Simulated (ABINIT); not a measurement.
# Electron bands of CsH

CsH in the cubic space group Pm3̄m; a = 3.818 Å. The bands below were taken from an LDA calculation by ABINIT (a plane-wave cutoff of 844 eV). Dots are the computed points. Zero is the top of the valence band.

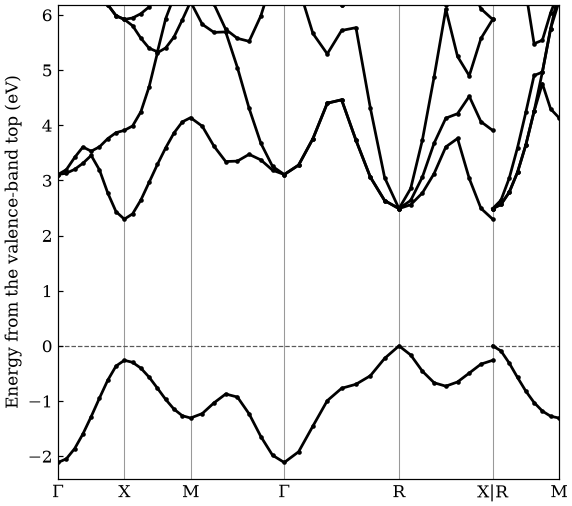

Along this path the valence-band top lies at R and the conduction-band bottom at X. That makes an indirect gap of 2.30 eV. Vertical transitions start at 2.49 eV, at R. The uppermost valence band stands alone and spans 2.1 eV. Gaps from LDA tend to fall short of measured ones, often by a third or more. The run leaves out spin–orbit coupling, which splits some of these bands by up to a few tenths of an eV. The run says nothing on whether this crystal structure is the stable one.

| point | highest filled (eV) | lowest empty (eV) | difference (eV) |
| --- | --- | --- | --- |
| Γ | −2.11 | 3.11 | 5.22 |
| X | −0.26 | 2.30 | 2.56 |
| M | −1.31 | 4.14 | 5.44 |
| R | 0.00 | 2.49 | 2.49 |

Measured cost of this study's runs, whether or not they are used above (ABINIT, LDA, CsH, 2 atoms, cutoff 31 Ha), all on 4 MPI ranks of Intel Xeon Platinum 8488C (Sapphire Rapids), shared host:

| run | k-mesh | wall time |
| --- | --- | --- |
| SCF | 6×6×6 | 5.6 s |
| bands | – | 10 s |

Each time is that of one step. Some steps read the files of earlier runs, which need not all be listed here.
